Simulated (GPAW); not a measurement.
# KCl (Sylvite): one start, several treatments of the self-energy

Wanted: the gap of KCl (Sylvite) under several approximations, with cost.

Calculated with GPAW 26.7.0; PBE and many-body steps on it, plane waves.

## (1) The starting structure

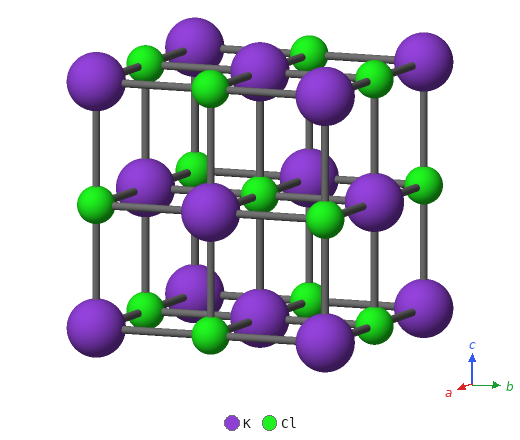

The cell as given, slightly off an axis (potassium purple, chlorine green). This picture shows the conventional cell, with its axes. Some periodic images of atoms are drawn too.

Coordinates:

```
K Cl
1.0
     0.00000    3.14647    3.14647
     3.14647    0.00000    3.14647
     3.14647    3.14647    0.00000
K Cl
1 1
Direct
  0.00000 0.00000 0.00000
  0.50000 0.50000 0.50000
```

The cell and positions come from the Crystallography Open Database and are kept as given unless a step says otherwise.

## (2) Empty states on the mesh, 4×4×4 mesh, 269 bands

This step: GPAW 26.7.0; DFT, PBE, plane waves, PAW.

The sums over transitions need many empty states on a uniform mesh; this step solves for them.

The input, run.py:

```python
import json
import numpy as np
from gpaw.mpi import world
from gpaw import GPAW

calc = GPAW('gs.gpw').fixed_density(kpts={'size': (4, 4, 4), 'gamma': True},
    parallel={'domain': 1, 'band': 1},
    txt='nscf.txt')
calc.diagonalize_full_hamiltonian(nbands=269)
calc.write('full.gpw', mode='all')
res = {}
kpts = calc.get_ibz_k_points()
res['kpts'] = kpts
res['eigenvalues'] = [calc.get_eigenvalues(kpt=k) for k in range(len(kpts))]
res['n_electrons'] = calc.get_number_of_electrons()

if world.rank == 0:
    with open('result.json', 'w') as f:
        json.dump(res, f, default=lambda x: x.tolist())
```

Command:

```console
> mpirun -n 4 gpaw python run.py
```

Numbers of over 12 decimals in the logs are rounded to 6 here.

What it wrote:

```text
Diagonalizing LCAO Hamiltonian
Converting LCAO to pw mode
convergence criteria:
- Maximum integral of absolute [eigenst]ate change: 4e-08 eV^2 / valence electron
maximum number of iterations: 100

SCF iterations
|iter     |     time |      energy | eigst |  dens |
|iter:   1|  |             | +1.70 |       |
|iter:   2|  |             | +0.77 |       |
|iter:   3|  |             | -0.09 |       |
[...]
|iter:  28|  |             | -7.15 |       |
|iter:  29|  |             | -7.31 |       |
|iter:  30|  |             | -7.48c|       |
SCF steps: 30
  __  _  _
 | _ |_)|_||  |
 |__||  | ||/\| - 26.7.0

Input parameters:
  mode=PW(ecut=450.000000),
  convergence={'density': 1e-06, 'bands': -3},
  gpts=array([24, 24, 24]),
  kpts=MonkhorstPack(size=(4, 4, 4), gamma=True),
  maxiter=100,
  nbands=15,
  occupations=Occupations(name='fermi-dirac', width=0.001, fixmagmom=False),
  parallel={'domain': 1, 'band': 1},
  xc=XC(name='PBE')
Matrix size: 1363x1363
# Writing to full.gpw (mode='all')
  [... matrices ...]

timing:  # [seconds]
  Total: 6.638  # ━━━━━━━━━━━━━━━━━━━━━━━━━━━━━━━━━━━━━━━━━━━━━━━━━━━━━━━━━━━
```

The job ended after 12 s (4 MPI ranks of Arm Neoverse V1, shared host; peak memory 1.2 GiB; 48 s of CPU time).

Numbers from this step:

```yaml
gap: 5.194 eV
k_of_the_valence_top: 0, 0, 0
k_of_the_conduction_bottom: 0, 0, 0
least_direct_gap: 5.194 eV
k_points_computed: 8
lowest_point_of_the_top_converged_band_above_the_valence_top: 144.1487 eV
```

On this mesh the gap is 5.194 eV.

## (3) G0W0, Godby-Needs plasmon pole

G0W0 replaces the xc potential by the self-energy, built once from these orbitals. Only a window of levels is corrected, while the sums run over the empty bands that the input names.

This step: G0W0 with a vertex from the rALDA kernel on PBE, plane waves, PAW.

The input, run.py:

```python
import json
import numpy as np
from gpaw.mpi import world
from gpaw.response.g0w0 import G0W0

gw = G0W0('full.gpw',
    filename='gw',
    kpts=[0],
    bands=(6, 10),
    ecut=150,
    nbands=259,
    integrate_gamma='WS',
    ppa=True,
    xc='rALDA',
    fxc_mode=None,
    fxc_modes=['GWP', 'GWS', 'GWG'],
    do_GW_too=True)
gw.calculate()
res = {mode: {k: v for k, v in r.items() if k != 'sigma_eskwn'}
       for mode, r in gw.all_results.items()}

if world.rank == 0:
    with open('result.json', 'w') as f:
        json.dump(res, f, default=lambda x: x.tolist())
```

Command:

```console
> mpirun -n 4 gpaw python run.py
```

What it wrote:

```text
Using integrator: PointIntegrator
FrequencyGridDescriptor(from 0.000+0.000j to 0.000+27.211j eV, 2 points)
Nonperiodic BCs:  [False False False]
Using integrator: PointIntegrator
FrequencyGridDescriptor(from 0.000+0.000j to 0.000+27.211j eV, 2 points)
Nonperiodic BCs:  [False False False]
  ___  _ _ _
 |   || | | |
 | | || | | |
 |__ ||_____|
 |___|

BZ k-points: Symmetries present (total): 48

  [... matrices ...]
64 k-points: 4 x 4 x 4 Monkhorst-Pack grid + [1/8,1/8,1/8]
8 k-points in the irreducible part of the Brillouin zone
       k-points in crystal coordinates                weights
   0:     0.00000000    0.00000000    0.00000000          1/64
   1:     0.25000000    0.25000000    0.00000000          6/64
   2:     0.25000000    0.25000000    0.25000000          8/64
   3:     0.50000000    0.25000000   -0.25000000          6/64
   4:     0.50000000    0.25000000    0.25000000         12/64
   5:     0.50000000    0.50000000    0.00000000          3/64
   6:     0.50000000    0.50000000    0.25000000         24/64
   7:     0.50000000    0.50000000    0.50000000          4/64

Distributing spins, k-points and bands (1 x 1 x 4) over 4 processes
Number of blocks: 1

Quasi particle states:
k-points (IBZ indices): [0]
Band range: (6, 10)
  [... matrices ...]
Computational parameters:
Plane wave cut-off: 150 eV
Number of bands: 259
Coulomb cutoff: None
Broadening: 0.1 eV

fxc modes: GW, GWG, GWP, GWS
Kernel: rALDA
Using Godby-Needs plasmon-pole approximation:
  Fitting energy: i*E0, E0 = 1.000 Hartree
Summing all q:

Calculating screened Coulomb potential
No Coulomb truncation
FrequencyGridDescriptor(from 0.000+0.000j to 0.000+27.211j eV, 2 points)
Removing empty qpoint cache files...

Calculating chi0 body with:
    Ground state adapter containing:
    Number of spins: 1
    Number of kpoints: 64
    Number of irreducible kpoints: 8
    Number of completely occupied states: 8
    Number of partially occupied states: 8
    Occupied states memory: 1.6875 M / cpu

    Linear response parametrization:
    q_c: [0.0, 0.0, 0.0]
    Number of frequency points: 2
    Planewave cutoff: 150.0
    Number of bands: 259
    Number of planewaves: 259
    Broadening (eta): 1e-06
    comm.size: 4
    kncomm.size: 4
    blockcomm.size: 1

    Memory estimate of potentially large arrays:
        chi0_wGG: 2.047150 M / cpu
Integrating chi0 body.

Symmetries of q_c:
    Direct symmetries (Uq -> q): 48
    Indirect symmetries (TUq -> q): 0
In total 48 allowed symmetries.

  [... matrices ...]
8 groups of equivalent kpoints. 87.5% reduction.

Integral kind: response function
Integrating chi0 head and wings.

Symmetries of q_c:
    Direct symmetries (Uq -> q): 48
    Indirect symmetries (TUq -> q): 0
In total 48 allowed symmetries.

  [... matrices ...]
8 groups of equivalent kpoints. 87.5% reduction.

Integral kind: response function wings
Calculating rALDA kernel at 150.0 eV cutoff
q point 0 complete
q point 1 complete
q point 2 complete
q point 3 complete
q point 4 complete
q point 5 complete
q point 6 complete
q point 7 complete

Calculating chi0 body with:
    Ground state adapter containing:
    Number of spins: 1
    Number of kpoints: 64
[... the further q-points ...]

Results:
f:      Occupation numbers
eps:     KS-eigenvalues [eV]
vxc:     KS vxc [eV]
exx:     Exact exchange [eV]
sigma:   Self-energies [eV]
dsigma:  Self-energy derivatives
Z:       Renormalization factors
qp:      QP-energies [eV]

k-point 0 (0): (0.000, 0.000, 0.000)                GWP
band       f     eps     vxc     exx   sigma  dsigma       Z      qp
                                                                  GWP
   6   1.000  -0.329 -16.355 -20.768   1.839  -0.241   0.806  -2.402
   7   1.000  -0.329 -16.355 -20.768   1.839  -0.241   0.806  -2.402
   8   0.000   4.865  -7.907  -4.229  -3.106  -0.150   0.869   5.362
   9   0.000   8.030  -9.268  -4.312  -3.262  -0.154   0.866   9.498
                                                                  GWS
   6   1.000  -0.329 -16.355 -20.768   2.198  -0.204   0.830  -2.168
   7   1.000  -0.329 -16.355 -20.768   2.198  -0.204   0.830  -2.168
[...]
GWG
[...]
GW
[...]
7   1.000  -0.329 -16.355 -20.768   1.793  -0.225   0.817  -2.467
   8   0.000   4.865  -7.907  -4.229  -2.922  -0.138   0.879   5.529
   9   0.000   8.030  -9.268  -4.312  -3.078  -0.143   0.875   9.674
```

Wall time 6.6 min (4 MPI ranks); peak memory 4.6 GiB; 27 min of CPU time.

This step gave:

```yaml
gap_with_the_vertex_in_the_polarisability: 7.764 eV
gap_with_the_vertex_in_the_self_energy: 8.220 eV
gap_with_the_vertex_in_both: 8.014 eV
g0w0_gap_on_the_points_computed: 7.996 eV
least_direct_g0w0_gap_on_the_computed_points: 7.996 eV
z_at_the_valence_top: 0.8166
z_at_the_conduction_bottom: 0.8787
starting_gap_on_the_mesh: 5.194 eV
k_of_the_valence_top: 0, 0, 0
k_of_the_conduction_bottom: 0, 0, 0
```

The gap on the mesh goes from 5.19 eV to 8.00 eV, a correction of +2.80 eV.

## (4) G0W0 with rALDA vertex

Edit run.py of step 3 so:

```diff
@@ -9,4 +9,4 @@
     bands=(6, 10),
-    ecut=150,
-    nbands=259,
+    ecut=90,
+    nbands=120,
     integrate_gamma='WS',
@@ -14,5 +14,3 @@
     xc='rALDA',
-    fxc_mode=None,
-    fxc_modes=['GWP', 'GWS', 'GWG'],
-    do_GW_too=True)
+    fxc_mode='GWG')
 gw.calculate()
```

Command:

```console
> mpirun -n 4 gpaw python run.py
```

What it wrote:

```text
Using integrator: PointIntegrator
FrequencyGridDescriptor(from 0.000+0.000j to 0.000+27.211j eV, 2 points)
Nonperiodic BCs:  [False False False]
Using integrator: PointIntegrator
FrequencyGridDescriptor(from 0.000+0.000j to 0.000+27.211j eV, 2 points)
Nonperiodic BCs:  [False False False]
  ___  _ _ _
 |   || | | |
 | | || | | |
 |__ ||_____|
 |___|

BZ k-points: Symmetries present (total): 48

  [... matrices ...]
64 k-points: 4 x 4 x 4 Monkhorst-Pack grid + [1/8,1/8,1/8]
8 k-points in the irreducible part of the Brillouin zone
       k-points in crystal coordinates                weights
   0:     0.00000000    0.00000000    0.00000000          1/64
   1:     0.25000000    0.25000000    0.00000000          6/64
   2:     0.25000000    0.25000000    0.25000000          8/64
[...]
6:     0.50000000    0.50000000    0.25000000         24/64
   7:     0.50000000    0.50000000    0.50000000          4/64

Distributing spins, k-points and bands (1 x 1 x 4) over 4 processes
Number of blocks: 1

Quasi particle states:
k-points (IBZ indices): [0]
Band range: (6, 10)
  [... matrices ...]
Computational parameters:
Plane wave cut-off: 90 eV
Number of bands: 120
Coulomb cutoff: None
Broadening: 0.1 eV

fxc modes: GWG
Kernel: rALDA
Using Godby-Needs plasmon-pole approximation:
  Fitting energy: i*E0, E0 = 1.000 Hartree
Summing all q:

Calculating screened Coulomb potential
No Coulomb truncation
FrequencyGridDescriptor(from 0.000+0.000j to 0.000+27.211j eV, 2 points)
Removing empty qpoint cache files...

Calculating chi0 body with:
    Ground state adapter containing:
    Number of spins: 1
    Number of kpoints: 64
    Number of irreducible kpoints: 8
    Number of completely occupied states: 8
    Number of partially occupied states: 8
    Occupied states memory: 1.6875 M / cpu

    Linear response parametrization:
    q_c: [0.0, 0.0, 0.0]
    Number of frequency points: 2
    Planewave cutoff: 90.0
    Number of bands: 120
    Number of planewaves: 113
    Broadening (eta): 1e-06
    comm.size: 4
    kncomm.size: 4
    blockcomm.size: 1

    Memory estimate of potentially large arrays:
        chi0_wGG: 0.389679 M / cpu
Integrating chi0 body.

Symmetries of q_c:
    Direct symmetries (Uq -> q): 48
    Indirect symmetries (TUq -> q): 0
In total 48 allowed symmetries.

  [... matrices ...]
8 groups of equivalent kpoints. 87.5% reduction.

Integral kind: response function
Integrating chi0 head and wings.

Symmetries of q_c:
    Direct symmetries (Uq -> q): 48
    Indirect symmetries (TUq -> q): 0
In total 48 allowed symmetries.

  [... matrices ...]
8 groups of equivalent kpoints. 87.5% reduction.

Integral kind: response function wings
Calculating rALDA kernel at 90.0 eV cutoff
q point 0 complete
q point 1 complete
q point 2 complete
[...]
q point 6 complete
q point 7 complete

Calculating chi0 body with:
    Ground state adapter containing:
    Number of spins: 1
    Number of kpoints: 64
    Number of irreducible kpoints: 8
[... the further q-points ...]

Results:
f:      Occupation numbers
eps:     KS-eigenvalues [eV]
vxc:     KS vxc [eV]
exx:     Exact exchange [eV]
sigma:   Self-energies [eV]
dsigma:  Self-energy derivatives
Z:       Renormalization factors
qp:      QP-energies [eV]

k-point 0 (0): (0.000, 0.000, 0.000)                GWG
band       f     eps     vxc     exx   sigma  dsigma       Z      qp
                                                                  GWG
   6   1.000  -0.329 -16.355 -20.768   2.398  -0.215   0.823  -1.987
   7   1.000  -0.329 -16.355 -20.768   2.398  -0.215   0.823  -1.987
   8   0.000   4.865  -7.907  -4.229  -2.447  -0.122   0.891   5.962
   9   0.000   8.030  -9.268  -4.312  -2.627  -0.131   0.884  10.089
```

Wall time 75 s (4 MPI ranks); peak memory 2.5 GiB; 5 min of CPU time.

This step gave:

```
quasiparticle gap on the points computed              : 7.949 eV
least direct quasiparticle gap on the computed points : 7.949 eV
Z at the valence top                                  : 0.8232
Z at the conduction bottom                            : 0.8911
starting gap on the mesh                              : 5.194 eV
k of the valence top                                  : 0, 0, 0
k of the conduction bottom                            : 0, 0, 0
```

Against G0W0 in GPAW (4×4×4 mesh, 259 bands, screening to 150 eV, Godby-Needs plasmon pole), the gap moves by −0.047 eV.

## (5) Side by side

Times are wall times on 4 MPI ranks of Arm Neoverse V1, shared host, good to a factor of about two.

```
                           run   mesh  bands  screening cutoff (eV)  DFT gap (eV)  gap on the mesh (eV)  direct (eV)     time
G0W0, Godby-Needs plasmon pole  4×4×4    259                    150         5.194                 7.996        7.996  6.6 min
        G0W0 with rALDA vertex  4×4×4    120                     90         5.194                 7.949        7.949     75 s
```

## (6) Results

* G0W0, Godby-Needs plasmon pole: 7.996 eV
* G0W0 with rALDA vertex: 7.949 eV
* known limits: not at the basis limit

**Reading.** G0W0 with rALDA vertex: −0.047 eV against G0W0, Godby-Needs plasmon pole, at other bands or cutoff, so not like for like. With the rALDA kernel as a vertex the gap is 7.76 eV (in the polarisability), 8.22 eV (in the self-energy) and 8.01 eV (in both), against 8.00 eV without. Bands and cutoff are finite, so the gap is not at the basis limit. The miss can reach some tenths of an eV and take either sign; the mesh is an error of its own. These stock PAW sets were not made for GW. In the G0W0 runs levels were corrected at 1 k point alone, so a gap called «on the mesh» is the least over those, and an edge elsewhere would be missed.

[Paths, hosts, dates, memory and timing lines, banners, echoed tables and standing remarks are left out of the program output.]

[Logs are printed without paths, hosts, clocks, repeated set-up lines and the standing remarks that a program may print on its own settings, such as how far it seeks lower states.]

[Runs of the session that timed out or met a known fault of the program may be left out.]

[Hosts, paths, dates, database ids (printed as entryN), source tags and the programs' standing remarks are cut or masked in the printed files.]
